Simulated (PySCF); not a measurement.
**TMS-CF3: NMR shifts at several levels of theory, part 1 of 2**

How much do the NMR shifts of TMS-CF3 (`C[Si](C)(C)C(F)(F)F`) depend on the level of theory, and what does each level cost?

Programs: PySCF 2.14.0, with density-fitted response routines of our own. Each step states its level of theory. These are calculated values for one molecule in the gas phase, unless marked as measured. Atoms are numbered from 0 throughout.

**The experiment to reproduce.**

G. Saielli, R. Bini, A. Bagno, Computational 19F NMR. 2. Organic compounds, RSC Adv. 2014, ESI (exp. from Berger-Braun-Kalinowski 1994 and Everett 1995) reports: 19F shift of F5, F6, F7 against CFCl3 (phase not stated) -67 ppm.

The results are compared with them further down.

**1. The molecule as given**

17 atoms, charge 0, multiplicity 1; geometry from: GFN2-xTB.

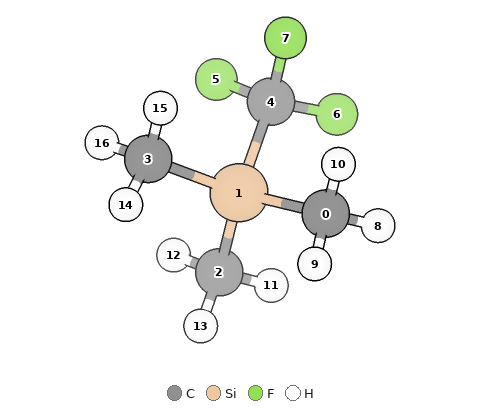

As it starts; carbon grey, silicon light orange, fluorine green, hydrogen white, atoms numbered; sticks join atoms by distance.

**2. Relaxing the molecule at PBE0-D3(BJ)/def2-SVP**

Job settings and geometry (Å):

```
{"job": {"xc": "PBE0", "basis": "def2-SVP", "d3": "d3bj", "grid": 1, "kind": "geom"}, "charge": 0, "multiplicity": 1}
C      0.148683    -1.077742    -1.615751
Si     0.031034    -0.153005     0.038589
C     -1.443317    -0.684982     1.110874
C      1.672758    -0.059008     0.988326
C     -0.358141     1.707137    -0.458310
F     -0.512524     2.516296     0.612259
F     -1.491523     1.834019    -1.181824
F      0.619100     2.266235    -1.204413
H     -0.777939    -1.000025    -2.178587
H      0.353191    -2.132463    -1.460756
H      0.944160    -0.676895    -2.238434
H     -2.377967    -0.620678     0.559806
H     -1.539217    -0.055333     1.991646
H     -1.330246    -1.710107     1.449830
H      2.003424    -1.045749     1.297216
H      2.459305     0.376451     0.377460
H      1.578231     0.551950     1.882339
```

What it wrote:

```text
step   0  E = -745.89028586  max force = 0.015759
step   1  E = -745.89262243  max force = 0.006617
step   2  E = -745.89299334  max force = 0.002172
step   3  E = -745.89322385  max force = 0.002758
step   4  E = -745.89329316  max force = 0.001714
step   5  E = -745.89332497  max force = 0.000359
step   6  E = -745.89333591  max force = 0.000509
step   7  E = -745.89335523  max force = 0.000998
step   8  E = -745.89337260  max force = 0.000799
step   9  E = -745.89338824  max force = 0.000489
step  10  E = -745.89339627  max force = 0.000356
optimisation converged
```

Run time: 2.6 min. Hardware: 1 thread, shared host.

The steps of the relaxation:

```csv
step,energy from step 0 (eV),largest force component (eV/Å)
0,0.0000,0.8104
1,-0.0636,0.3403
2,-0.0737,0.1117
3,-0.0799,0.1418
4,-0.0818,0.0881
5,-0.0827,0.0185
6,-0.0830,0.0262
7,-0.0835,0.0513
8,-0.0840,0.0411
9,-0.0844,0.0251
10,-0.0846,0.0183
```

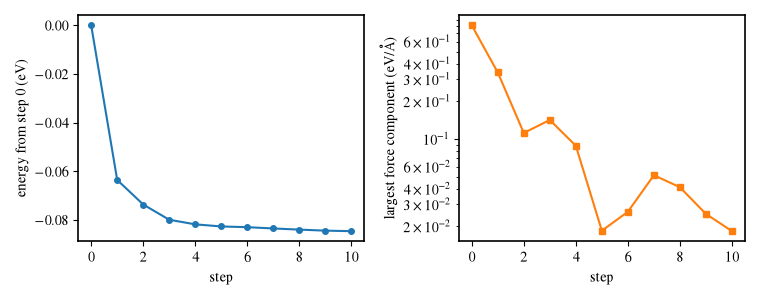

Energy and force, step by step.

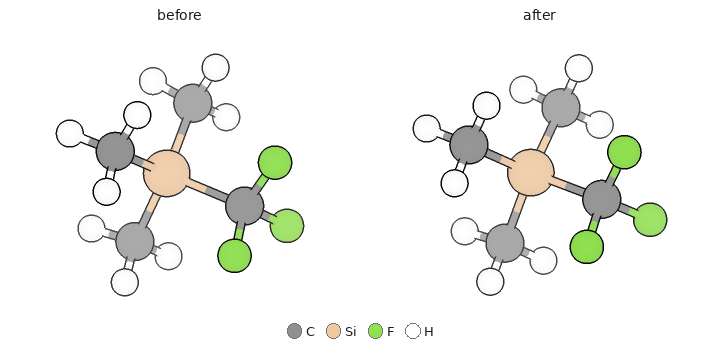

Before and after, at one scale.

Close pairs (by a distance rule), those that changed most:

```csv
bond,before (Å),after (Å),change (Å)
Si1–C4,1.964,1.936,-0.029
Si1–C3,1.899,1.871,-0.028
Si1–C2,1.899,1.872,-0.028
C0–Si1,1.899,1.872,-0.027
C0–H9,1.085,1.101,+0.016
C3–H14,1.086,1.101,+0.016
C2–H13,1.086,1.101,+0.016
C3–H15,1.087,1.101,+0.014
```

The end geometry stands in the next job.

```csv
at the end point,value
point group (found at 0.08 Å tolerance),C3v
"rotational constants (GHz, main isotopes)","1.999, 1.277, 1.276"
dipole moment (D),2.78
```

**3. Shielding tensors: KT3/pcSseg-1**

Job settings and geometry (Å):

```
{"job": {"kind": "nmr", "xc": "KT3", "basis": "pcSseg-1", "pop": false}, "charge": 0, "multiplicity": 1}
C      0.086215    -0.901242    -1.679353
Si     0.007859    -0.109714     0.014780
C     -1.533313    -0.597175     0.958056
C      1.572214    -0.387546     1.002908
C     -0.124098     1.799993    -0.272537
F     -0.177181     2.484631     0.886819
F     -1.232177     2.127627    -0.966087
F      0.923691     2.289293    -0.962546
H     -0.811783    -0.658605    -2.268033
H      0.151683    -1.997484    -1.594273
H      0.966477    -0.549487    -2.238883
H     -2.438034    -0.351470     0.381104
H     -1.587670    -0.064852     1.920080
H     -1.542925    -1.678853     1.164994
H      1.719490    -1.457986     1.215808
H      2.452394    -0.026040     0.449098
H      1.530431     0.149509     1.962862
```

Method: GIAO KT3/pcSseg-1 NMR shielding, non-relativistic, gas phase.

What it wrote:

```text
coarse grid: 14808 points
cycle   1  E = -754.8236715613  dE =  6.996e-01  |g| = 1.193e+00  |ddm| = 3.585e+00
cycle   2  E = -754.3304336655  dE =  4.932e-01  |g| = 2.063e+00  |ddm| = 1.980e+00
cycle   3  E = -755.0754668373  dE = -7.450e-01  |g| = 1.740e-01  |ddm| = 1.287e+00
cycle   4  E = -755.0819294406  dE = -6.463e-03  |g| = 6.400e-02  |ddm| = 1.989e-01
cycle   5  E = -755.0828069929  dE = -8.776e-04  |g| = 1.587e-02  |ddm| = 5.484e-02
cycle   6  E = -755.0828693558  dE = -6.236e-05  |g| = 3.972e-03  |ddm| = 2.115e-02
cycle   7  E = -755.0828722400  dE = -2.884e-06  |g| = 4.042e-04  |ddm| = 3.894e-03
final grid: 139920 points
cycle   8  E = -755.2190751590  dE = -2.403e-04  |g| = 3.852e-02  |ddm| = 5.270e-02
cycle   9  E = -755.2187106779  dE =  3.645e-04  |g| = 6.191e-02  |ddm| = 4.920e-02
cycle  10  E = -755.2192683904  dE = -5.577e-04  |g| = 4.491e-03  |ddm| = 3.262e-02
cycle  11  E = -755.2192720548  dE = -3.664e-06  |g| = 8.782e-04  |ddm| = 4.630e-03
cycle  12  E = -755.2192722464  dE = -1.916e-07  |g| = 1.571e-04  |ddm| = 1.127e-03
cycle  13  E = -755.2192722515  dE = -5.140e-09  |g| = 6.214e-05  |ddm| = 1.952e-04
cycle  14  E = -755.2192722525  dE = -9.609e-10  |g| = 1.190e-05  |ddm| = 6.080e-05
converged SCF energy = -755.2192722525

GIAO shielding tensors (ppm)
atom      isotropic    diamagn.    paramagn.     s11        s22        s33       span
  0 C      186.563     254.419     -67.857    183.812    184.465    191.410      7.598
  1 Si     367.403     884.393    -516.990    344.519    378.535    379.155     34.637
  2 C      186.544     254.433     -67.890    183.974    184.375    191.282      7.307
  3 C      186.620     254.430     -67.810    183.916    184.564    191.378      7.462
  4 C       48.540     255.465    -206.925     45.593     45.776     54.250      8.657
  5 F      244.370     476.611    -232.241    151.328    257.793    323.989    172.661
  6 F      244.314     476.627    -232.312    150.960    258.052    323.931    172.971
  7 F      244.795     476.569    -231.775    151.894    258.567    323.923    172.029
  8 H       31.034      30.882       0.152     26.733     28.846     37.522     10.789
  9 H       31.336      30.798       0.538     27.282     28.632     38.093     10.811
 10 H       31.039      30.881       0.158     26.753     28.814     37.549     10.796
 11 H       31.029      30.902       0.127     26.734     28.867     37.488     10.754
 12 H       31.036      30.902       0.134     26.741     28.853     37.513     10.771
 13 H       31.338      30.802       0.536     27.279     28.612     38.123     10.844
 14 H       31.333      30.795       0.539     27.275     28.613     38.113     10.838
 15 H       31.042      30.891       0.151     26.760     28.841     37.523     10.763
 16 H       31.035      30.893       0.142     26.721     28.858     37.525     10.804
```

Wall time 39 s (1 thread, shared host).

Shifts follow as δ = σ(reference) − σ, with reference shieldings (ppm) from runs at the same level and on the same kind of geometry: 1H TMS 31.32, 13C TMS 182.3, 29Si TMS 365.5, 19F CFCl3 149.4. The references are single molecules in the gas phase, so shifts against H2O, NH3, PH3, H3PO4 or CFCl3 are not on the usual liquid scales and can be off by tens of ppm. Atoms listed in one row are averaged.

```csv
atoms,environment,σ (ppm),δ (ppm),measured
C4,CF3 carbon,48.5,133.8,–
"C0, C2, C3",methyl carbon bonded to Si,186.6,-4.3,–
"H8, H9, H10, H11, H12 and 4 more",hydrogen on a methyl carbon bonded to Si,31.14,0.18,–
Si1,silicon bonded to 4 C,367.4,-1.9,–
"F5, F6, F7",fluorine of a CF3 group,244.5,-95.0,-67.0
```

Measured data from: G. Saielli, R. Bini, A. Bagno, Computational 19F NMR. 2. Organic compounds, RSC Adv. 2014, ESI (exp. from Berger-Braun-Kalinowski 1994 and Everett 1995), against CFCl3.

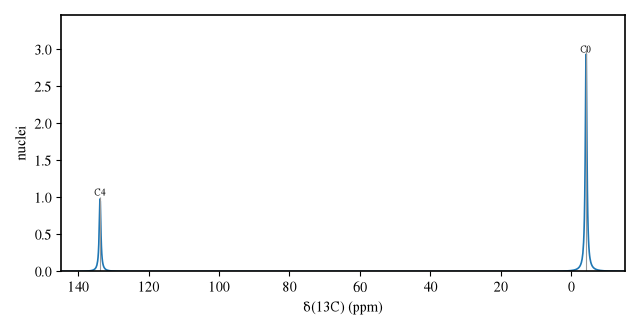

13C lines at the computed shifts, without couplings. Lines are broadened to a width of 0.55 ppm (Lorentzian).

**4. Nuclear shieldings: KT2/pcSseg-1**

Same as in step 3 but for these lines:

```diff
@@ -1,2 +1,2 @@
-{"job": {"kind": "nmr", "xc": "KT3", "basis": "pcSseg-1", "pop": false}, "charge": 0, "multiplicity": 1}
+{"job": {"kind": "nmr", "xc": "KT2", "basis": "pcSseg-1", "pop": false}, "charge": 0, "multiplicity": 1}
 C      0.086215    -0.901242    -1.679353
```

Level: GIAO KT2/pcSseg-1 NMR shielding, non-relativistic, gas phase.

What it wrote:

```text
coarse grid: 14808 points
cycle   1  E = -755.5750745247  dE =  7.240e-01  |g| = 1.171e+00  |ddm| = 3.569e+00
cycle   2  E = -755.0824351328  dE =  4.926e-01  |g| = 2.056e+00  |ddm| = 1.932e+00
cycle   3  E = -755.8171091178  dE = -7.347e-01  |g| = 1.707e-01  |ddm| = 1.274e+00
cycle   4  E = -755.8232846641  dE = -6.176e-03  |g| = 6.367e-02  |ddm| = 1.949e-01
cycle   5  E = -755.8241607836  dE = -8.761e-04  |g| = 1.563e-02  |ddm| = 5.405e-02
cycle   6  E = -755.8242223002  dE = -6.152e-05  |g| = 3.983e-03  |ddm| = 2.166e-02
cycle   7  E = -755.8242251028  dE = -2.803e-06  |g| = 4.562e-04  |ddm| = 3.799e-03
final grid: 139920 points
cycle   8  E = -755.9789931364  dE = -1.970e-04  |g| = 4.175e-02  |ddm| = 4.816e-02
cycle   9  E = -755.9784765985  dE =  5.165e-04  |g| = 7.009e-02  |ddm| = 5.858e-02
cycle  10  E = -755.9792558784  dE = -7.793e-04  |g| = 4.242e-03  |ddm| = 3.852e-02
cycle  11  E = -755.9792589495  dE = -3.071e-06  |g| = 1.034e-03  |ddm| = 4.483e-03
cycle  12  E = -755.9792592358  dE = -2.864e-07  |g| = 1.740e-04  |ddm| = 1.067e-03
cycle  13  E = -755.9792592424  dE = -6.590e-09  |g| = 5.571e-05  |ddm| = 2.532e-04
cycle  14  E = -755.9792592433  dE = -8.590e-10  |g| = 1.265e-05  |ddm| = 7.108e-05
converged SCF energy = -755.9792592433

GIAO shielding tensors (ppm)
atom      isotropic    diamagn.    paramagn.     s11        s22        s33       span
  0 C      187.817     255.209     -67.392    184.687    185.446    193.319      8.632
  1 Si     362.841     885.215    -522.374    341.139    373.384    374.000     32.860
  2 C      187.803     255.226     -67.424    184.851    185.362    193.195      8.345
  3 C      187.877     255.222     -67.346    184.779    185.563    193.288      8.509
  4 C       46.865     255.304    -208.438     43.655     43.837     53.104      9.450
  5 F      237.233     476.839    -239.606    143.664    251.319    316.718    173.053
  6 F      237.159     476.855    -239.697    143.264    251.563    316.649    173.385
  7 F      237.698     476.799    -239.101    144.240    252.141    316.711    172.471
  8 H       30.897      30.707       0.190     26.468     28.654     37.570     11.102
  9 H       31.192      30.638       0.554     27.032     28.438     38.105     11.074
 10 H       30.903      30.706       0.196     26.488     28.622     37.598     11.110
 11 H       30.894      30.729       0.165     26.471     28.675     37.535     11.065
 12 H       30.900      30.728       0.172     26.478     28.661     37.561     11.083
 13 H       31.193      30.640       0.553     27.027     28.417     38.136     11.109
 14 H       31.189      30.633       0.555     27.023     28.418     38.125     11.103
 15 H       30.906      30.718       0.188     26.496     28.649     37.571     11.075
 16 H       30.899      30.720       0.180     26.458     28.666     37.574     11.116
```

Run time: 40 s. Hardware: 1 thread, shared host.

This run: δ C4 136.4, C0 -4.6, Si1 -1.8, F5 -98.8, H8 0.18 ppm (means over like atoms).

**5. NMR shieldings: HF/pcSseg-1**

Same as in step 4 but for these lines:

```diff
@@ -1,2 +1,2 @@
-{"job": {"kind": "nmr", "xc": "KT2", "basis": "pcSseg-1", "pop": false}, "charge": 0, "multiplicity": 1}
+{"job": {"kind": "nmr", "xc": "HF", "basis": "pcSseg-1", "pop": false}, "charge": 0, "multiplicity": 1}
 C      0.086215    -0.901242    -1.679353
```

With the program's defaults for keys left out, this is: GIAO HF/pcSseg-1 NMR shielding, non-relativistic, gas phase.

What it wrote:

```text
final grid: 139920 points
cycle   1  E = -743.7447332428  dE =  1.076e+00  |g| = 8.998e-01  |ddm| = 3.383e+00
cycle   2  E = -743.8800993595  dE = -1.354e-01  |g| = 5.378e-01  |ddm| = 8.297e-01
cycle   3  E = -743.9250209327  dE = -4.492e-02  |g| = 7.437e-02  |ddm| = 2.800e-01
cycle   4  E = -743.9270633136  dE = -2.042e-03  |g| = 1.988e-02  |ddm| = 1.074e-01
cycle   5  E = -743.9271966285  dE = -1.333e-04  |g| = 4.244e-03  |ddm| = 2.630e-02
cycle   6  E = -743.9272067625  dE = -1.013e-05  |g| = 9.509e-04  |ddm| = 8.503e-03
cycle   7  E = -743.9272072183  dE = -4.558e-07  |g| = 2.623e-04  |ddm| = 1.851e-03
cycle   8  E = -743.9272072578  dE = -3.953e-08  |g| = 7.760e-05  |ddm| = 6.488e-04
cycle   9  E = -743.9272072609  dE = -3.074e-09  |g| = 2.260e-05  |ddm| = 1.729e-04
cycle  10  E = -743.9272072611  dE = -2.453e-10  |g| = 5.758e-06  |ddm| = 4.971e-05
converged SCF energy = -743.9272072611

GIAO shielding tensors (ppm)
atom      isotropic    diamagn.    paramagn.     s11        s22        s33       span
  0 C      195.629     255.458     -59.828    193.248    194.263    199.377      6.130
  1 Si     388.307     877.202    -488.894    366.050    399.122    399.751     33.701
  2 C      195.638     255.490     -59.851    193.423    194.220    199.273      5.850
  3 C      195.686     255.475     -59.790    193.345    194.369    199.343      5.998
  4 C       72.051     253.247    -181.197     63.406     63.553     89.193     25.787
  5 F      304.123     475.465    -171.342    202.024    335.821    374.526    172.502
  6 F      304.039     475.484    -171.445    201.696    335.966    374.456    172.760
  7 F      304.429     475.412    -170.983    202.441    336.359    374.487    172.046
  8 H       31.325      30.921       0.403     26.495     28.895     38.584     12.090
  9 H       31.600      30.916       0.684     26.972     28.539     39.290     12.318
 10 H       31.329      30.916       0.413     26.517     28.858     38.611     12.094
 11 H       31.320      30.942       0.377     26.496     28.913     38.550     12.053
 12 H       31.327      30.944       0.384     26.505     28.901     38.576     12.071
 13 H       31.602      30.919       0.683     26.967     28.517     39.324     12.357
 14 H       31.596      30.909       0.687     26.961     28.516     39.310     12.349
 15 H       31.334      30.932       0.402     26.526     28.888     38.587     12.061
 16 H       31.325      30.933       0.393     26.485     28.905     38.587     12.102
```

Run time: 14 s. Hardware: 1 thread, shared host.

This run: δ C4 118.8, C0 -4.8, Si1 5.1, F5 -57.8, H8 0.27 ppm (means over like atoms).

(Continued in part 2 of 2.)
